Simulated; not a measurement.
# Structure of BaS

BaS, cubic, space group Fm3̄m (No. 225); a = 6.392 Å. This is the relaxed structure, by r²SCAN with rVV10 dispersion.

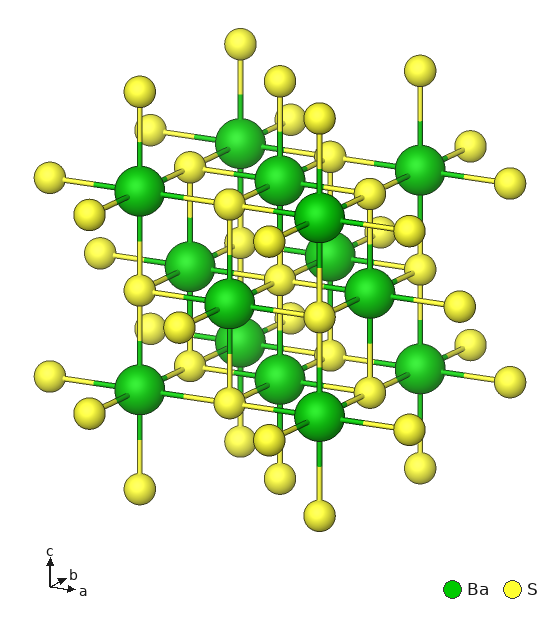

Atoms beyond the cell are drawn where they complete the neighbours of those inside.

**By how many S atoms is Ba surrounded, and in which shape?** Six S, at the corners of a regular octahedron, 3.20 Å away.

**And seen from S: to which atoms is it bound?** To six Ba.

**Which formula do these two numbers give?** Each Ba has 6 bonds to S and each S has 6 to Ba, so there is 6/6 = 1 S for each Ba: BaS.

Cost of the run (cell relaxation, r2SCAN+rVV10, BaS, 2 atoms, k-mesh 6×6×6, cutoff 500 eV): 27 s of wall time on 4 threads of Arm Neoverse N1, overloaded host.
